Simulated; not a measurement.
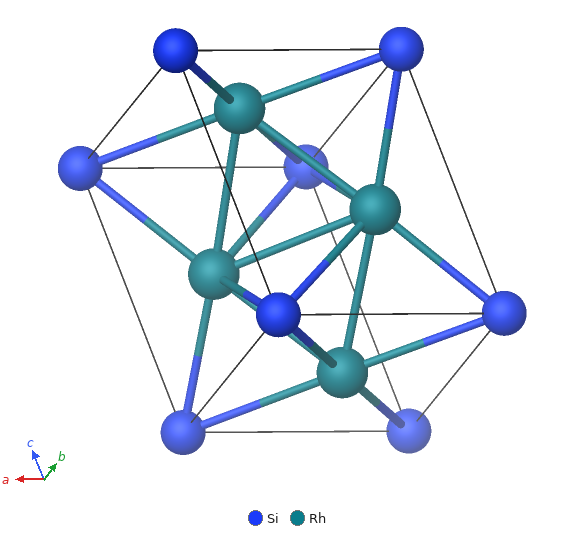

The structure above is drawn in ball-and-stick style and viewed from a general direction. The unit cell is outlined; an atom on or near a face, edge or corner is repeated at each equivalent position. Cell: a = 3.746 Å, b = 3.906 Å, c = 4.330 Å, α = 64.51°, β = 66.79°, γ = 89.46°.

Describe this structure.

The material is SiRh₃. No point symmetry survives, so the space group is P1. The cell holds 4 atoms (1 Si, 3 Rh), Z = 1.

The initial geometry was a structure listed in the Materials Project. The cell was then strained or its atoms displaced on purpose. It was set up as input for a calculation with the program.

The PBE single point behind this (4 atoms in its input) was stopped at its time limit after 4.2 min of wall time on one thread (processor not recorded). The program was a development build.
